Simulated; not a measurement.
# Magnetic order in a calculation of EuAg

EuAg, orthorhombic, space group Pnma (No. 62). Collinear spins, PBEsol+U. Arrows show the moments; their direction in space is only a way to draw them. Other atoms are drawn small. Thin lines mark a cell that repeats in the calculation.

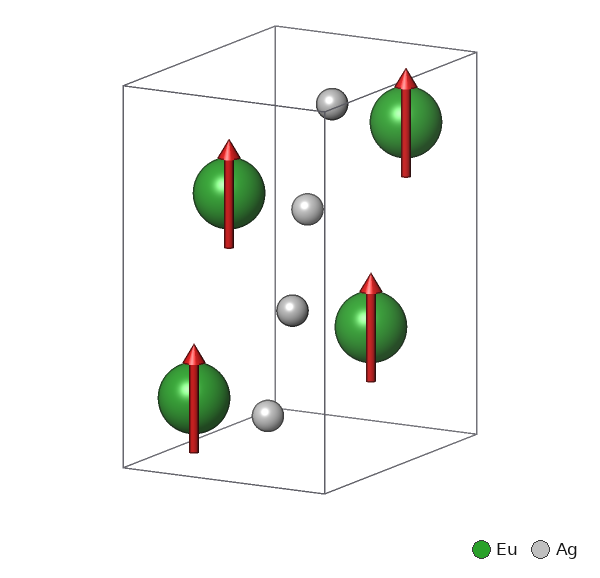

The Eu atoms carry 6.96 μB each, as the program attributes them to the atoms. All Eu moments point the same way: the order is ferromagnetic. One run doesn't tell whether another order has a lower energy.

The run (SCF and magnetic anisotropy, from a saved state, PBEsol+U, spin-polarised, EuAg, 8 atoms, k-mesh 4×8×6, cutoff 420 eV) took 8.3 min on 4 threads of Arm Neoverse V2, shared host. The earlier runs whose files it reads are not counted.
